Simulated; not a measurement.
**C₂H₆Cl₄MoO₂: molecular dynamics (part 1 of 2)**

C₂H₆Cl₄MoO₂, SMILES C[O][Mo]([Cl])([Cl])([Cl])([Cl])[O]C, computed with RKS PBE-d3bjatm/def2-SVP.

The geometry comes from this level: PBE0-D4/def2-TZVP. Figures and captions count atoms from 1; the log counts them from 0 in places.

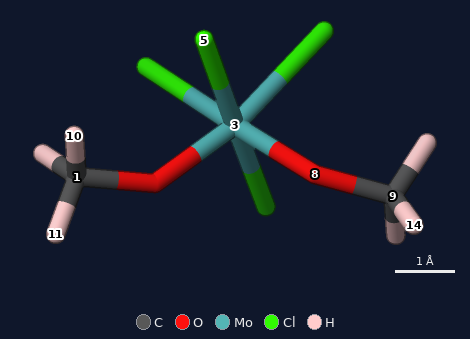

*The input geometry (stick view, seen at a tilt; atoms are numbered from 1 in the order of the input). Sticks mark near contacts.*

## Input file
```yaml
crystal:
  periodic: [false, false, false]
  atoms:
    - {symbol: C, position_ang: [0.122812, -1.058824, 2.584907]}
    - {symbol: O, position_ang: [-0.095355, -0.792366, 1.236973]}
    - {symbol: Mo, position_ang: [-0.269196, 0.594163, 0.082050]}
    - {symbol: Cl, position_ang: [-2.257532, -0.113971, -0.900447]}
    - {symbol: Cl, position_ang: [1.681660, 1.386469, 1.075926]}
    - {symbol: Cl, position_ang: [-0.292116, 2.598052, -1.081563]}
    - {symbol: Cl, position_ang: [-1.611835, 1.626057, 1.663887]}
    - {symbol: O, position_ang: [0.519818, -0.156563, -1.367251]}
    - {symbol: C, position_ang: [0.436602, -0.180330, -2.755761]}
    - {symbol: H, position_ang: [1.096173, -0.637705, 2.863479]}
    - {symbol: H, position_ang: [0.115334, -2.139208, 2.736824]}
    - {symbol: H, position_ang: [-0.663970, -0.573682, 3.172522]}
    - {symbol: H, position_ang: [-0.551935, -0.565622, -3.032698]}
    - {symbol: H, position_ang: [1.223103, -0.828391, -3.145397]}
    - {symbol: H, position_ang: [0.546426, 0.841921, -3.133441]}
basis:
  gaussian: {orbitals: def2-SVP}
hamiltonian: {xc: {name: PBE}, dispersion: d3bjatm}
md: {timestep: 0.5 fs, n_steps: 20, ensemble: nvt_nose_hoover, temperature: 500, initial_velocities: maxwell_boltzmann, seed: 644}
```

Machine: 4 CPU threads, shared host.

Run as:
```bash
dft run in.yaml --threads 4 --pin off --events-out ev --progress --plain --max-ram 46080MiB --backend cuda --devices 0, --max-vram 37GiB
```

## Log
```
Functional definition: PBE
  name "PBE"
  cite "Perdew, Burke & Ernzerhof, Phys. Rev. Lett. 77, 3865 (1996) doi:10.1103/PhysRevLett.77.3865"
  parent pbe
  parameter kappa = 0.804
  parameter beta = 0.06672455060314922
  exchange = pbe_x(kappa = kappa, mu = beta*pi^2/3)
  correlation = pbe_c(beta = beta)
2033 factors; their error is unknown
mean field evaluation 1: about -58156.5492 eV, gradient 8.1e1 eV
mean field evaluation 2: about -57833.9364 eV, gradient 3.3e2 eV
mean field evaluation 4: about -58167.7635 eV, gradient 3.9e1 eV
mean field evaluation 8: about -58171.1168 eV, gradient 2.2e0 eV
mean field evaluation 16: about -58171.0356 eV, gradient 1.4e-2 eV
mean field -58171.03557998 eV, -2137.7461278203 hartree, gradient 2.8e-5 eV, S^2 0.000000; 0 other end points of the search recorded, 0 dependent functions left out
the calculation of the forces begins
reference -58171.03565432 eV, -2137.7461305522 hartree; 58, 58 occupied and 131, 131 virtual orbitals, 2033 factors
md step     0: t =     0.00 fs  T =   500.0 K  F+E_penalty+E_count = -58171.68139523 eV  E_kin = 0.840190 eV  conserved = -58170.84120524 eV  (38 SCF iters)
these checks for a lower state are left out or cut short: starts, cluster_reference, orbital_swaps, neighbouring_geometries, increment
2033 factors; their error is unknown
mean field evaluation 32: about -58171.0328 eV, gradient 2.5e-5 eV
mean field -58171.03275910 eV, -2137.7460241547 hartree, gradient 2.5e-5 eV, S^2 0.000000; 0 other end points of the search recorded, 0 dependent functions left out
[... from here on the field's lines of each further geometry are left out, up to the last ...]
md step     1: t =     0.50 fs  T =   498.2 K  F+E_penalty+E_count = -58171.67828694 eV  E_kin = 0.837245 eV  conserved = -58170.84104181 eV  (38 SCF iters, 9 dispersion substeps)
md step     2: t =     1.00 fs  T =   492.9 K  F+E_penalty+E_count = -58171.66908285 eV  E_kin = 0.828266 eV  conserved = -58170.84081752 eV  (38 SCF iters, 9 dispersion substeps)
md step     3: t =     1.50 fs  T =   485.9 K  F+E_penalty+E_count = -58171.65712822 eV  E_kin = 0.816489 eV  conserved = -58170.84064007 eV  (38 SCF iters, 9 dispersion substeps)
md step     4: t =     2.00 fs  T =   478.8 K  F+E_penalty+E_count = -58171.64509002 eV  E_kin = 0.804515 eV  conserved = -58170.84057757 eV  (37 SCF iters, 9 dispersion substeps)
md step     5: t =     2.50 fs  T =   472.1 K  F+E_penalty+E_count = -58171.63392560 eV  E_kin = 0.793306 eV  conserved = -58170.84062621 eV  (38 SCF iters, 9 dispersion substeps)
md step     6: t =     3.00 fs  T =   465.5 K  F+E_penalty+E_count = -58171.62291332 eV  E_kin = 0.782202 eV  conserved = -58170.84072364 eV  (38 SCF iters, 9 dispersion substeps)
md step     7: t =     3.50 fs  T =   458.1 K  F+E_penalty+E_count = -58171.61056609 eV  E_kin = 0.769793 eV  conserved = -58170.84079364 eV  (38 SCF iters, 9 dispersion substeps)
md step     8: t =     4.00 fs  T =   449.3 K  F+E_penalty+E_count = -58171.59577836 eV  E_kin = 0.755022 eV  conserved = -58170.84078827 eV  (38 SCF iters, 9 dispersion substeps)
md step     9: t =     4.50 fs  T =   439.1 K  F+E_penalty+E_count = -58171.57856368 eV  E_kin = 0.737904 eV  conserved = -58170.84070700 eV  (39 SCF iters, 9 dispersion substeps)
md step    10: t =     5.00 fs  T =   428.2 K  F+E_penalty+E_count = -58171.56010108 eV  E_kin = 0.719582 eV  conserved = -58170.84058526 eV  (39 SCF iters, 9 dispersion substeps)
md step    11: t =     5.50 fs  T =   417.7 K  F+E_penalty+E_count = -58171.54223751 eV  E_kin = 0.701860 eV  conserved = -58170.84046758 eV  (39 SCF iters, 9 dispersion substeps)
md step    12: t =     6.00 fs  T =   408.6 K  F+E_penalty+E_count = -58171.52682420 eV  E_kin = 0.686558 eV  conserved = -58170.84038474 eV  (39 SCF iters, 9 dispersion substeps)
md step    13: t =     6.50 fs  T =   401.7 K  F+E_penalty+E_count = -58171.51524324 eV  E_kin = 0.675054 eV  conserved = -58170.84034261 eV  (39 SCF iters, 9 dispersion substeps)
md step    14: t =     7.00 fs  T =   397.6 K  F+E_penalty+E_count = -58171.50829934 eV  E_kin = 0.668168 eV  conserved = -58170.84032530 eV  (39 SCF iters, 9 dispersion substeps)
md step    15: t =     7.50 fs  T =   396.5 K  F+E_penalty+E_count = -58171.50641299 eV  E_kin = 0.666338 eV  conserved = -58170.84031593 eV  (39 SCF iters, 9 dispersion substeps)
md step    16: t =     8.00 fs  T =   398.6 K  F+E_penalty+E_count = -58171.50983081 eV  E_kin = 0.669807 eV  conserved = -58170.84031832 eV  (40 SCF iters, 9 dispersion substeps)
md step    17: t =     8.50 fs  T =   403.8 K  F+E_penalty+E_count = -58171.51853565 eV  E_kin = 0.678527 eV  conserved = -58170.84036547 eV  (39 SCF iters, 9 dispersion substeps)
md step    18: t =     9.00 fs  T =   411.6 K  F+E_penalty+E_count = -58171.53175784 eV  E_kin = 0.691686 eV  conserved = -58170.84049690 eV  (39 SCF iters, 9 dispersion substeps)
md step    19: t =     9.50 fs  T =   420.9 K  F+E_penalty+E_count = -58171.54742426 eV  E_kin = 0.707210 eV  conserved = -58170.84071672 eV  (40 SCF iters, 9 dispersion substeps)
the calculation of the forces begins
reference -58170.92475340 eV, -2137.7420550184 hartree; 58, 58 occupied and 131, 131 virtual orbitals, 2033 factors
2033 factors; their error is unknown
mean field -58170.92467895 eV, -2137.7420522825 hartree, gradient 2.5e-5 eV, S^2 0.000000; 1 other end points of the search recorded, 0 dependent functions left out
the calculation of the forces begins
reference -58170.92475340 eV, -2137.7420550184 hartree; 58, 58 occupied and 131, 131 virtual orbitals, 2033 factors
md step    20: t =    10.00 fs  T =   429.5 K  F+E_penalty+E_count = -58171.56216156 eV  E_kin = 0.721784 eV  conserved = -58170.84096363 eV  (41 SCF iters, 9 dispersion substeps)
```

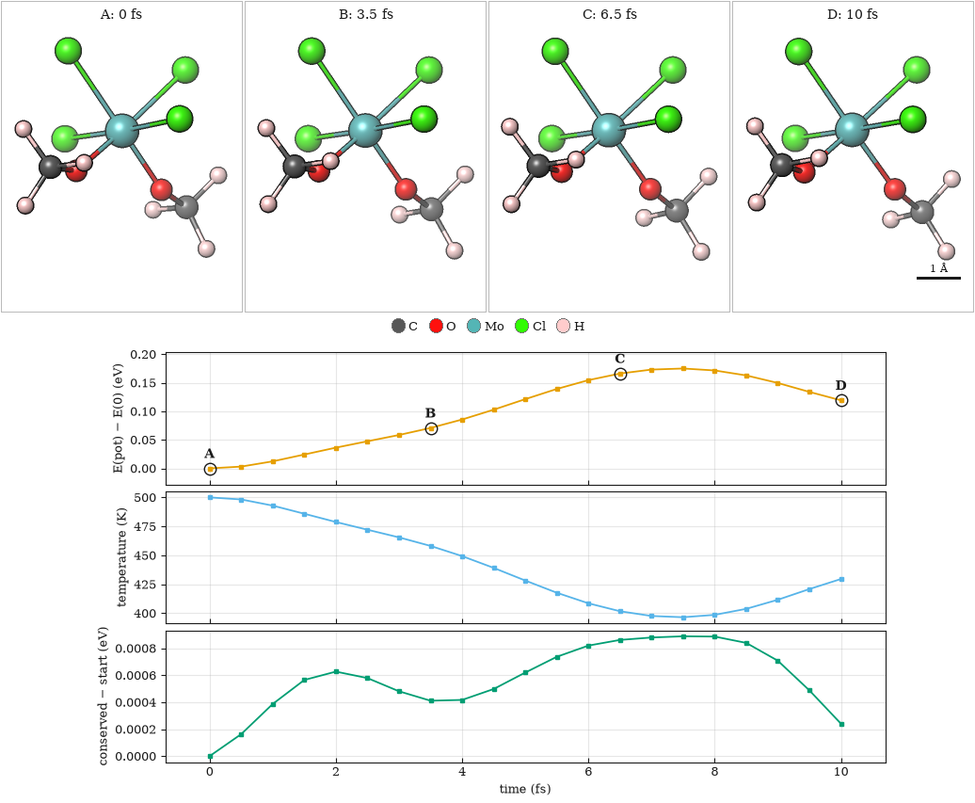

*Frames of the molecular dynamics (ball-and-stick, seen at a tilt) above the curves, on which the letters mark them.*

The trajectory kept here has 21 frames over 10 fs. The temperature starts at 500 K, ranges from 397 to 500 K and averages 410 K over the second half. The potential energy ends 0.119 eV above its first value. The conserved quantity stays within 0.00089 eV. After an unweighted best fit of the last frame on the first, the root-mean-square displacement is 0.10 Å, and H13 has moved furthest (0.18 Å).

```
Total energy: -58171.56223600 eV, -2137.7654820721 hartree
Atom 0 at     0.082311    -1.010113     2.558164 Å, force     0.473451    -0.197519     1.365084 eV/Å
Atom 1 at    -0.158414    -0.852997     1.237937 Å, force    -0.142198     0.095956    -1.220283 eV/Å
Atom 2 at    -0.294360     0.600254     0.103121 Å, force     0.444356    -0.088351    -1.840189 eV/Å
Atom 3 at    -2.287021    -0.114818    -0.915544 Å, force    -0.066878    -0.023836    -0.015461 eV/Å
Atom 4 at     1.714667     1.401090     1.041029 Å, force    -0.025324    -0.248159     0.239252 eV/Å
Atom 5 at    -0.299007     2.603741    -1.103376 Å, force    -0.182765     0.307626    -0.064844 eV/Å
Atom 6 at    -1.575556     1.601841     1.727836 Å, force    -0.253433     0.253243     0.299388 eV/Å
Atom 7 at     0.551371    -0.123296    -1.399916 Å, force    -0.040122    -0.835154    -0.001999 eV/Å
Atom 8 at     0.583160    -0.237722    -2.812125 Å, force    -0.524130    -0.137581     1.049505 eV/Å
Atom 9 at     1.047429    -0.487763     2.754016 Å, force     0.171324    -0.061373     0.336398 eV/Å
Atom 10 at     0.143383    -2.076496     2.843016 Å, force     0.054809    -0.167231    -0.043495 eV/Å
Atom 11 at    -0.702720    -0.507600     3.160838 Å, force    -0.178590     0.133610     0.091821 eV/Å
Atom 12 at    -0.359666    -0.697129    -3.197411 Å, force     0.026233     0.071147     0.256944 eV/Å
Atom 13 at     1.451638    -0.792824    -3.196161 Å, force     0.302977    -0.326176     0.335045 eV/Å
Atom 14 at     0.659437     0.784210    -3.138960 Å, force    -0.059708     1.223800    -0.787169 eV/Å
Dipole moment:     0.339541    -0.728213    -0.106245 e Å
```

## Trajectory as extended XYZ (Å, eV, eV/Å), 14 of the 21 frames kept, from step=0 to step=20
```
15
Properties=species:S:1:pos:R:3:forces:R:3 step=0 time_fs=0.0 energy=-58171.68139 temperature=500.0
C     0.1228   -1.0588    2.5849   -0.0811  -0.0504  -0.3592
O    -0.0954   -0.7924    1.2370    0.0540  -0.7897   0.4554
Mo   -0.2692    0.5942    0.0820   -0.3423   0.7617   0.1046
Cl   -2.2575   -0.1140   -0.9004   -0.4393  -0.1962  -0.2544
Cl    1.6817    1.3865    1.0759    0.4638   0.1417   0.2467
Cl   -0.2921    2.5981   -1.0816   -0.0217   0.4415  -0.3507
Cl   -1.6118    1.6261    1.6639   -0.2753   0.2182   0.4418
O     0.5198   -0.1566   -1.3673    0.4998  -0.4400  -0.6242
C     0.4366   -0.1803   -2.7558    0.1265  -0.0546   0.3447
H     1.0962   -0.6377    2.8635    0.5318   0.2453   0.1615
H     0.1153   -2.1392    2.7368    0.0091  -0.5849   0.1333
H    -0.6640   -0.5737    3.1725   -0.4250   0.2852   0.3322
H    -0.5519   -0.5656   -3.0327   -0.5523  -0.1989  -0.1564
H     1.2231   -0.8284   -3.1454    0.4115  -0.3491  -0.2618
H     0.5464    0.8419   -3.1334    0.0403   0.5703  -0.2134
15
Properties=species:S:1:pos:R:3:forces:R:3 step=2 time_fs=1.0 energy=-58171.66908 temperature=492.9
C     0.1179   -1.0536    2.5781   -0.0378   0.1226  -0.0958
O    -0.1011   -0.7972    1.2388   -0.0428  -0.6954   0.0981
Mo   -0.2717    0.5945    0.0844   -0.2815   0.7185  -0.0557
Cl   -2.2601   -0.1139   -0.9018   -0.4103  -0.1822  -0.2310
Cl    1.6846    1.3880    1.0721    0.4207   0.1001   0.2495
Cl   -0.2927    2.5981   -1.0834   -0.0381   0.4292  -0.3277
Cl   -1.6079    1.6234    1.6698   -0.2809   0.2212   0.4345
O     0.5219   -0.1508   -1.3684    0.4844  -0.6168  -0.7319
C     0.4493   -0.1902   -2.7614    0.7071   1.0440   0.3020
H     1.0895   -0.6197    2.8404    0.5636   0.2338   0.2540
H     0.1129   -2.1243    2.7508    0.0577  -0.8386   0.1253
H    -0.6676   -0.5742    3.1724   -0.4244   0.3453   0.3240
H    -0.5159   -0.5822   -3.0534   -1.0335  -0.3034  -0.2395
H     1.2426   -0.8216   -3.1681    0.4508  -0.3426  -0.0875
H     0.5713    0.8627   -3.1304   -0.1348  -0.2359  -0.0185
15
Properties=species:S:1:pos:R:3:forces:R:3 step=3 time_fs=1.5 energy=-58171.65713 temperature=485.9
C     0.1154   -1.0509    2.5747    0.0014   0.1666   0.1107
O    -0.1040   -0.7998    1.2398   -0.0903  -0.6477  -0.0796
Mo   -0.2729    0.5947    0.0856   -0.2519   0.6969  -0.1375
Cl   -2.2614   -0.1139   -0.9024   -0.3939  -0.1750  -0.2189
Cl    1.6861    1.3887    1.0703    0.3979   0.0784   0.2507
Cl   -0.2930    2.5982   -1.0844   -0.0463   0.4222  -0.3160
Cl   -1.6059    1.6220    1.6728   -0.2826   0.2219   0.4307
O     0.5231   -0.1480   -1.3691    0.4741  -0.6996  -0.7846
C     0.4559   -0.1949   -2.7642    0.9259   1.4438   0.2498
H     1.0882   -0.6098    2.8298    0.5064   0.1958   0.2798
H     0.1119   -2.1197    2.7582    0.0819  -0.8546   0.1075
H    -0.6709   -0.5733    3.1735   -0.3692   0.3403   0.2779
H    -0.5013   -0.5916   -3.0645   -1.1478  -0.3115  -0.2477
H     1.2539   -0.8195   -3.1799    0.4109  -0.2952   0.0236
H     0.5833    0.8727   -3.1290   -0.2164  -0.5823   0.0535
```

Run time: the run behind this (15 atoms in its input) took 28 s of wall time on one NVIDIA H100 GPU, with 4 threads of AMD EPYC 7R13. The machine and GPU were shared with other jobs. The program was a development build.
